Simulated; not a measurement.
# Quasi-harmonic thermodynamics of AlAs (F-43m)

How much does AlAs expand with temperature?

Measurements to reproduce:
- heat capacity C_P per formula unit 45.8 J/mol/K and bulk modulus 77 GPa near room temperature (given in “High-Throughput Prediction of Finite-Temperature Properties using the Quasi-Harmonic Approximation”, 2016, arXiv:1603.06924)

Method: DFT LDA, scalar-relativistic, plane waves, PAW.

## (1) The starting structure

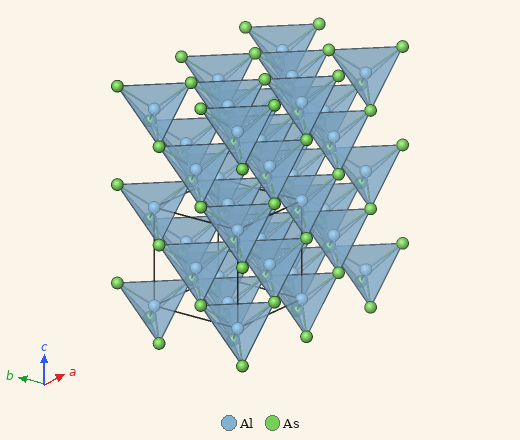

Start, viewed from a free direction; aluminium light blue, arsenic green. 2×1×2 cells are drawn. This picture shows the conventional cell, with its axes. Some periodic images of atoms are drawn too.

## (2) Probe on a coarse mesh

A cheap single point shows whether the cell is a metal or an insulator and how far it is from rest; that sets the k-mesh and the occupations of what follows.

input.yaml reads:

```yaml
crystal:
  lattice:
    - [0.0, 2.8304, 2.8304]
    - [2.8304, 0.0, 2.8304]
    - [2.8304, 2.8304, 0.0]
  atoms:
    - { symbol: Al, position: [0.0, 0.0, 0.0] }
    - { symbol: As, position: [0.25, 0.25, 0.25] }
kpoints:
  mp_grid: { grid: [6, 6, 6] }
hamiltonian:
  xc: lda
scf:
  occupations: { method: gaussian, width: 0.1 }
  lower_state_search: "off"
output:
  forces: true
  stress: true
  eigenvalues: true
```

Started as:

```console
$ dft run input.yaml --threads 4 --pin off --max-ram 16384MiB --backend cpu --events-out ev --progress --plain --runs-dir out
```

Numbers of over 12 decimals in the logs are rounded to 6 here.

What it wrote:

```text
Engine: dft, aarch64-unknown-linux-gnu
Pseudopotentials: kind: paw
Pseudopotential: Al, paw, valence charge 3, recommended cutoff 420 eV (normal), Al.paw
Pseudopotential: As, paw, valence charge 15, recommended cutoff 420 eV (normal), As.paw
Functional definition: SPW92
  exchange = slater_x
  correlation = pw_c
Crystal: 2 atoms, lattice volume = 45.350 Å³
Basis set: ecut = 420 eV, 893 PW (Γ)
Bands: 13, of which v1, the nominal top of the filled ones, is band 9 counted from 1 (8 counted from 0)
Symmetry: 24 space group operations
Space group: F-43m (ITA 216), of the structure as read, at distance tolerance 3.6e-5 Å
k-points: 16 of 216 (time reversal used)
Non-local potential: Al, projectors of the file, l = 0: 2, l = 1: 2, l = 2: 1
Non-local potential: As, projectors of the file, l = 0: 2, l = 1: 2, l = 2: 3, l = 3: 1
PAW form: soft (Blöchl's): semilocal exchange-correlation on the pseudo side does not see the compensation charge
PAW frozen core: Al, regenerated for the run's functional, and the local potential with it (the file was generated under x = pbe(κ = 0.804, μ = 0.219515), c = pbe(β = 0.066725))
PAW frozen core: As, regenerated for the run's functional, and the local potential with it (the file was generated under x = pbe(κ = 0.804, μ = 0.219515), c = pbe(β = 0.066725))
PAW one-centre angular grid: Al, 110 points (default); XC on 64 Gauss nodes
PAW one-centre angular grid: As, 590 points (default); XC on 64 Gauss nodes
Initial density: superposition of atomic densities (neutral atoms: chi_scale 0, normalization atom), corrected by the library's trained network
Initial wavefunctions: pseudopotential atomic-orbital guess
Functional: x = slater, c = lda
SCF iter   1: F=—  HF=-5287.476707 eV  |F-HF|=—  |Δ(HF+E_count)|=         —  Δρ=3.90e-3  dr2=3.54e-3  ethr=1.77e-3  ⟨swp⟩=5.2  Hψ=1214  notcnv=0
preconditioner: auto → none  [insulator: Δε(μ)=1.341 eV  Ē_g=9.854 eV  σ=0.100 eV  W_gap=1.00  n_scr=14 (ndim 8)  ℏωp=15.6 eV  f_vac=0.006  D(μ)=0.00/eV (n_scr^D=0)  ε∞_Penn≈3.5]
SCF iter   2: F=—  HF=-5287.475766 eV  |F-HF|=—  |Δ(HF+E_count)|=   9.40e-4  Δρ=1.93e-3  dr2=7.91e-4  ethr=1.97e-5  ⟨swp⟩=1.4  Hψ=353  notcnv=0
SCF iter   3: F=—  HF=-5287.475659 eV  |F-HF|=—  |Δ(HF+E_count)|=   1.07e-4  Δρ=1.35e-4  dr2=8.36e-6  ethr=4.39e-6  ⟨swp⟩=1.4  Hψ=244  notcnv=0
SCF iter   4: F=—  HF=-5287.475657 eV  |F-HF|=—  |Δ(HF+E_count)|=   2.70e-6  Δρ=1.42e-5  dr2=6.59e-8  ethr=4.64e-8  ⟨swp⟩=2.0  Hψ=349  notcnv=0
iter 5 did not close the SCF: its close was put off for the readings that it lacked (scf_convergence_deferred on its scf_iter line)
SCF iter   5: F=-5287.475656 eV  HF=-5287.475656 eV  |F-HF|=4.27e-8  |Δ(HF+E_count)|=   3.41e-7  Δρ=1.03e-5  dr2=2.54e-8  ethr=3.66e-10  ⟨swp⟩=2.0  Hψ=352  notcnv=0
SCF iter   6: F=-5287.475656 eV  HF=-5287.475656 eV  |F-HF|=9.48e-9  |Δ(HF+E_count)|=   1.51e-8  Δρ=2.96e-6  dr2=5.48e-9  ethr=1.41e-10  ⟨swp⟩=2.0  Hψ=711  notcnv=0
SCF 1 converged in 6 iterations: F = -5287.475656 eV  dr2 = 5.48e-9
  greatest PAW one-centre occupation: 0.999 electrons in one spin orbital (limit 2), on the As atom at site 1 (counted from 0), in its partial waves of l = 2
SCF converged after 6 iterations
Free energy (F): -5287.475656 eV
Harris-Foulkes:  -5287.475656 eV  (|F-HF|=9.48e-9)
Internal energy: -5287.475656 eV  (E = F + TS)
E sigma→0 (E₀):  -5287.475656 eV
Fermi energy:    6.799699 eV
--- Per-component energies (eV) ---
  E_band       = -272.305807
  E_kinetic    = 127.364220
  E_local      = -2122.671832  (includes V_loc(G=0)·N_el)
  E_nonlocal   = -654.139852
  E_hartree    = 1132.046475
  E_xc         = -118.396404
  E_vxc        = -109.058343  (∫ρ·V_xc dr)
  E_paw        = -2197.473157  (= ΣΔE_a)
  E_vpaw       = 222.103522  (= ΣTr[D̂ρ^β])
  E_aug_tail   = 0.000005  (compensation charges beyond the density's cutoff)
  E_ewald      = -1456.336059
  E_core_change = 2.130947  (= ΣΔE_core)
  E_smearing   = -0.000000  (= −TS)
  E_closure    = 0.000000  (closes the sum)
  Σ components = -5287.475656   (vs F -5287.475656, Δ=0.00e0)
--- Forces (eV/Å), atoms counted from 1 ---
  atom   1  Al     0.00000000    -0.00000000     0.00000000
  atom   2  As    -0.00000000    -0.00000000     0.00000000
  max |Σ_I F_I| component: 1.90e-16 eV/Å
--- Stress (GPa, compression-positive) ---
       -1.216580      -0.000000      -0.000000
       -0.000000      -1.216580       0.000000
       -0.000000       0.000000      -1.216580
  P = ⅓ Tr σ = -1.2166 GPa (-12.166 kbar)
--- Band table (eV; the first three rows and the last of 16) ---
  k-point 0: bands = [... 5 lower, -5.7833, 6.1267, 6.1267, 6.1267, 7.9732, 10.3891, 10.3891, 10.3891]
  k-point 1: bands = [... 5 lower, -5.5169, 3.9968, 5.8652, 5.8652, 8.8152, 10.8216, 10.8216, 11.2226]
  k-point 2: bands = [... 5 lower, -4.8444, 1.6115, 5.4673, 5.4673, 8.3690, 10.9571, 10.9571, 13.4799]
  k-point 15: bands = [... 5 lower, -3.8142, 0.9288, 3.1818, 3.4325, 9.2190, 10.1660, 13.1608, 13.8765]
```

Run time: 0.35 s. Hardware: 4 threads of Arm Neoverse V2, shared host; peak memory 0.28 GiB.

Reading the cycles: dr2 is the Hartree energy of the density residual (eV), the measure of convergence; HF is the Harris–Foulkes estimate of the energy, which meets the free energy F at convergence.

This step gave:

- pressure: -1.217 GPa
- gap on the k-mesh: 1.346 eV
- volume per atom: 22.67 Å³/atom

The start is under -1.2 GPa at this level and looks like an insulator or semiconductor on this mesh.

## (3) Finding the static equilibrium

The vibrations must be taken about the equilibrium of this functional, not about the starting cell, so the structure is relaxed.

input.yaml, the sections that differ from step 2:

```yaml
kpoints:
  mp_grid: { grid: [8, 8, 8] }
scf:
  occupations: { method: gaussian, width: 0.02 }
  lower_state_search: "off"
relax:
  adjacent_minimum: "off"
  f_tol: 0.005
  max_steps: 80
  cell: { stress_tol: 0.05 }
# crystal, hamiltonian, output: as in step 2
```

What it wrote:

```text
[...]
Crystal: 2 atoms, lattice volume = 45.350 Å³
Basis set: ecut = 420 eV, 893 PW (Γ)
Bands: 13, of which v1, the nominal top of the filled ones, is band 9 counted from 1 (8 counted from 0)
Symmetry: 24 space group operations
[...]
k-points: 29 of 512 (time reversal used)
[...]
SCF iter   1: F=—  HF=-5287.488110 eV  |F-HF|=—  |Δ(HF+E_count)|=         —  Δρ=4.01e-3  dr2=4.03e-3  ethr=1.77e-3  ⟨swp⟩=6.0  Hψ=2368  notcnv=0
[...]
SCF iter   6: F=-5287.487017 eV  HF=-5287.487017 eV  |F-HF|=3.37e-10  |Δ(HF+E_count)|=   3.83e-8  Δρ=2.73e-6  dr2=1.70e-9  ethr=1.67e-10  ⟨swp⟩=2.0  Hψ=1271  notcnv=0
SCF 1 converged in 6 iterations: F = -5287.487017 eV  dr2 = 1.70e-9
[...]
relax step   1: F+E_penalty+E_count = -5287.48701721 eV  Δ(F+E_penalty+E_count) = +0.000e0 eV  max|allowed force component| = 9.946e-17 eV/Å  Δτ_max = 0.0000 Å  P = -1.229 GPa  Ω = 45.350 Å³  (6 SCF iters, dr2 threshold 1.00e-7 eV, accepted)
Crystal: 2 atoms, lattice volume = 44.691 Å³
[...]
iter 1 solved again at ethr=2.09e-6 eV; its pass at ethr=3.10e-3 eV (dr2=3.76e-4 eV) is discarded
[...]
SCF iter   4: F=-5287.490044 eV  HF=-5287.490044 eV  |F-HF|=4.07e-8  |Δ(HF+E_count)|=   1.77e-6  Δρ=2.22e-5  dr2=1.36e-7  ethr=1.11e-9  ⟨swp⟩=3.2  Hψ=1598  notcnv=0
SCF 2 converged in 4 iterations: F = -5287.490044 eV  dr2 = 1.36e-7
relax step   2: F+E_penalty+E_count = -5287.49004406 eV  Δ(F+E_penalty+E_count) = -3.027e-3 eV  max|allowed force component| = 2.989e-17 eV/Å  Δτ_max = 0.0000 Å  P = -0.163 GPa  Ω = 44.691 Å³  energy of the carried Pulay correction = +1.368e-4 eV  (4 SCF iters, dr2 threshold 2.00e-7 eV, accepted)
Crystal: 2 atoms, lattice volume = 44.592 Å³
[...]
SCF iter   4: F=-5287.490114 eV  HF=-5287.490114 eV  |F-HF|=8.11e-10  |Δ(HF+E_count)|=   5.49e-8  Δρ=3.66e-6  dr2=3.58e-9  ethr=3.69e-10  ⟨swp⟩=4.0  Hψ=1135  notcnv=0
SCF 3 converged in 4 iterations: F = -5287.490114 eV  dr2 = 3.58e-9
relax step   3: F+E_penalty+E_count = -5287.49011388 eV  Δ(F+E_penalty+E_count) = -6.982e-5 eV  max|allowed force component| = 4.008e-17 eV/Å  Δτ_max = 0.0000 Å  P = +0.004 GPa  Ω = 44.592 Å³  energy of the carried Pulay correction = +1.575e-4 eV  (4 SCF iters, dr2 threshold 6.63e-8 eV, accepted)
[...]
SCF iter   5: F=-5287.489962 eV  HF=-5287.489962 eV  |F-HF|=9.09e-13  |Δ(HF+E_count)|=  2.91e-11  Δρ=4.79e-8  dr2=3.56e-13  ethr=1.00e-12  ⟨swp⟩=5.0  Hψ=1360  notcnv=0
SCF 4 converged in 5 iterations: F = -5287.489962 eV  dr2 = 3.56e-13
relax step   4: F+E_penalty+E_count = -5287.48996165 eV  Δ(F+E_penalty+E_count) = +1.522e-4 eV  max|allowed force component| = 2.371e-17 eV/Å  Δτ_max = 0.0000 Å  P = -0.000 GPa  Ω = 44.592 Å³  stress off target by 6.25e-5 GPa  SCF on the basis re-selected at this cell (its energy is not comparable with the rows above)  (5 SCF iters)
basis re-selected at this cell: Δ(F+E_penalty+E_count) = +1.522e-4 eV, ΔP = -0.005 GPa vs the last step (what re-selecting the basis moved, of the pressure what is left beyond the Pulay correction that the steps carried, after the strain that the cell walked since its last selection, with what the two solves' SCF thresholds leave and, on support functions, any second-order correction that the steps lacked; it is no m [...]
SCF converged after 5 iterations
Free energy (F): -5287.489962 eV
[...]
Internal energy: -5287.489962 eV  (E = F + TS)
E sigma→0 (E₀):  -5287.489962 eV
Fermi energy:    6.967843 eV
[...]
--- Stress (GPa, compression-positive) ---
       -0.000063       0.000000       0.000000
        0.000000      -0.000063       0.000000
        0.000000       0.000000      -0.000063
  P = ⅓ Tr σ = -0.0001 GPa (-0.001 kbar)
--- Band table (eV; the first three rows and the last of 29) ---
  k-point 0: bands = [... 5 lower, -5.6979, 6.3061, 6.3061, 6.3061, 8.2878, 10.6025, 10.6025, 10.6025]
  k-point 1: bands = [... 5 lower, -5.5427, 4.8471, 6.1435, 6.1435, 9.0571, 10.8867, 10.8867, 10.9905]
  k-point 2: bands = [... 5 lower, -5.1118, 2.8633, 5.8231, 5.8231, 8.8724, 11.2230, 11.2230, 12.7303]
  k-point 28: bands = [... 5 lower, -3.6656, 1.1726, 3.0531, 3.4215, 10.5672, 11.9653, 11.9919, 12.3132]
--- Relaxed structure (3 steps of the walk, 3 accepted, 1 SCFs on fresh bases) ---
  F+E_penalty+E_count = -5287.48996165 eV   max|allowed force component| = 2.371e-17 eV/Å   (the final SCF, on the basis selected at the relaxed cell)
  cell:  # Å, volume = 44.5917 Å³
    - [0, 2.814545, 2.814545]
    - [2.814545, 0, 2.814545]
    - [2.814545, 2.814545, 0]
  atoms:
    - { symbol: Al, position: [0, 0, 0] }
    - { symbol: As, position: [0.25, 0.25, 0.25] }
```

Run time: 1.8 s. Hardware: 4 threads; peak memory 0.33 GiB; 5.9 s of CPU time.

Relaxation path:

| step | energy less that of the first step (eV) | largest force component (eV/Å) | pressure (GPa) | volume (Å³) |
| --- | --- | --- | --- | --- |
| 1 | 0.0000 | 0.0000 | -1.23 | 45.35 |
| 2 | -0.0030 | 0.0000 | -0.16 | 44.69 |
| 3 | -0.0031 | 0.0000 | 0.00 | 44.59 |
| 4* | -0.0029 | 0.0000 | 0.00 | 44.59 |

Relaxation steps marked * repeat the geometry before them on a plane-wave basis chosen anew for their cell, so energy and pressure can jump there.

Forces are held to the 24 operations that the run works with; a distortion that breaks them can't arise in this run.

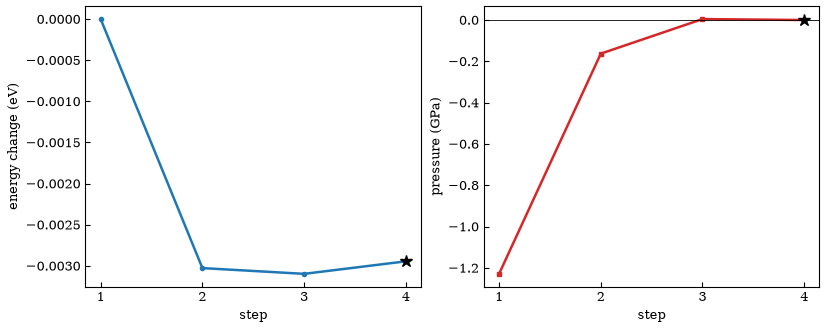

Energy and pressure along the relaxation. Stars mark steps on a basis chosen anew.

| conventional cell, symmetrised | before | after | change |
| --- | --- | --- | --- |
| a (Å) | 5.661 | 5.629 | -0.6 % |
| b (Å) | 5.661 | 5.629 | -0.6 % |
| c (Å) | 5.661 | 5.629 | -0.6 % |
| volume (Å³/atom) | 22.67 | 22.30 | -1.7 % |

The relaxed structure:

```xyz
2
Lattice="0.0000 2.8145 2.8145 2.8145 0.0000 2.8145 2.8145 2.8145 0.0000" Properties=species:S:1:pos:R:3 pbc="T T T"
Al    0.0000    0.0000    0.0000
As    1.4073    1.4073    1.4073
```

This step gave:

```
pressure          : -6.25e-5 GPa
gap on the k-mesh : 1.323 eV
volume per atom   : 22.30 Å³/atom
```

The relaxation ends with a pressure of 0.00 GPa.

## (4) Tight relaxation

The relaxation is repeated with tighter thresholds on force and stress, since phonons are sensitive to what is left; a change of mesh or smearing in the input moves the cell too.

input.yaml, the sections that differ from step 3:

```yaml
crystal:
  lattice:
    - [0.0, 2.8145445165, 2.8145445165]
    - [2.8145445165, 0.0, 2.8145445165]
    - [2.8145445165, 2.8145445165, 0.0]
  atoms:
    - { symbol: Al, position: [0.0, 0.0, 0.0] }
    - { symbol: As, position: [0.25, 0.25, 0.25] }
scf:
  occupations: { method: fixed }
  lower_state_search: "off"
relax:
  adjacent_minimum: "off"
  f_tol: 0.001
  max_steps: 60
  cell: { stress_tol: 0.01 }
# kpoints, hamiltonian, output: as in step 3
```

What it wrote:

```text
[...]
Crystal: 2 atoms, lattice volume = 44.592 Å³
Basis set: ecut = 420 eV, 893 PW (Γ)
Bands: 13, of which v1, the nominal top of the filled ones, is band 9 counted from 1 (8 counted from 0)
Symmetry: 24 space group operations
[...]
k-points: 29 of 512 (time reversal used)
[...]
k-point 28: bands = [... 5 lower, -3.6656, 1.1726, 3.0531, 3.4215, 10.5672, 11.9653, 11.9919, 12.3132]
--- Relaxed structure (1 steps of the walk, 1 accepted, 1 SCFs on fresh bases) ---
[...]
cell:  # Å, volume = 44.5917 Å³
    - [0.0, 2.8145445165, 2.8145445165]
    - [2.8145445165, 0.0, 2.8145445165]
    - [2.8145445165, 2.8145445165, 0.0]
  atoms:
    - { symbol: Al, position: [0.0, 0.0, 0.0] }
    - { symbol: As, position: [0.25, 0.25, 0.25] }
[key lines of the parts left out:]
SCF converged after 5 iterations
Free energy (F): -5287.489962 eV
Fermi energy:    6.306145 eV
P = ⅓ Tr σ = -0.0001 GPa (-0.001 kbar)
```

Elapsed: 0.99 s, on 4 threads; peak memory 0.32 GiB.

Little changed from the start: no atom moved by 0.005 Å and no cell edge by 0.1 %.

Numbers from this step:

```
pressure : -6.21e-5 GPa
```

The residual pressure is -6.2e-5 GPa, small enough for phonons.

## (5) Relaxing at another setting

The functional, the potentials or the cutoff change, so the crystal is relaxed again at the new setting.

input.yaml: that of step 4 with these lines changed.

```diff
@@ -19,2 +19,4 @@
   eigenvalues: true
+basis:
+  ecutwfc: 550.0
 relax:
```

A higher cutoff as a rule lowers the total energy; the question is whether the property still moves.

What it wrote:

```text
[...]
Crystal: 2 atoms, lattice volume = 44.592 Å³
Basis set: ecut = 550 eV, 1291 PW (Γ)
Bands: 13, of which v1, the nominal top of the filled ones, is band 9 counted from 1 (8 counted from 0)
Symmetry: 24 space group operations
[...]
k-points: 29 of 512 (time reversal used)
[...]
k-point 28: bands = [... 5 lower, -3.6657, 1.1725, 3.0529, 3.4213, 10.5669, 11.9650, 11.9913, 12.3128]
--- Relaxed structure (1 steps of the walk, 1 accepted, 1 SCFs on fresh bases) ---
[...]
cell:  # Å, volume = 44.5917 Å³
    - [0.0, 2.8145445165, 2.8145445165]
    - [2.8145445165, 0.0, 2.8145445165]
    - [2.8145445165, 2.8145445165, 0.0]
  atoms:
    - { symbol: Al, position: [0.0, 0.0, 0.0] }
    - { symbol: As, position: [0.25, 0.25, 0.25] }
[key lines of the parts left out:]
SCF converged after 4 iterations
Free energy (F): -5287.491241 eV
Fermi energy:    6.306021 eV
P = ⅓ Tr σ = -0.0007 GPa (-0.007 kbar)
```

Wall time 1.3 s (4 threads); peak memory 0.35 GiB; 4.5 s of CPU time.

Little changed from the start: no atom moved by 0.005 Å and no cell edge by 0.1 %.

This step gave:

```
pressure : -6.53e-4 GPa
```

The residual pressure is -6.5e-4 GPa, small enough for phonons.

[end of part 1 of 3]

[Logs are printed without paths, hosts, clocks, repeated set-up lines and the standing remarks that a program may print on its own settings, such as how far it seeks lower states.]

[Hosts, paths, dates, database ids (printed as entryN), source tags and the programs' standing remarks are cut or masked in the printed files.]

[A step with changed settings may run another functional than the one named; its input shows which.]
